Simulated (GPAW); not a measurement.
# Optical response of NaCl

NaCl, cubic, space group Fm3̄m (No. 225), a = 5.688 Å. The run used PBE in GPAW, with local fields in the random-phase approximation (RPA), on a mesh of 16 × 16 × 16 k-points, with Lorentzian lines of 0.20 eV full width, widened afterwards by a Gaussian of 0.36 eV to dampen the ripples of the k-mesh.

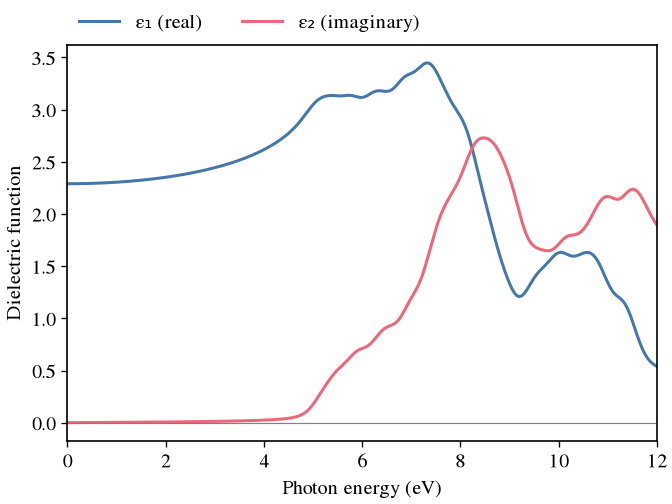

With the ions held still, the dielectric constant at zero frequency is 2.29; its root, 1.51, is the refractive index between the lattice vibrations and the gap. ε₂ is largest at 8.5 eV, where it reaches 2.73, with a further clear peak at 11.5 eV. Nowhere in the plot does ε₁ fall below zero. The smallest vertical gap on the mesh is 5.02 eV.

Small bumps, above all near the onset, can be left over from the k-mesh. No excitons are included, and in a crystal with so wide a gap they dominate the measured onset. PBE as a rule gives too small a gap, so direct absorption probably starts at a higher energy in the real crystal.

Unless a measurement is named, the values are calculated.

Wall times in the study that this comes from, which may hold more runs than are used here (GPAW, PBE, NaCl, 2 atoms, cutoff 450 eV), all on 1 thread of Intel Xeon at 2.60GHz (Ice Lake), shared host:

| run | k-mesh | local-field cutoff | wall time |
| --- | --- | --- | --- |
| SCF | 7×7×7 | – | 4.2 s |
| states at fixed density | 16×16×16 | – | 55 s |
| dielectric function | 16×16×16 | 60 eV | 11 s |

Each time is that of one step. Some steps read the files of earlier runs, which need not all be listed here.
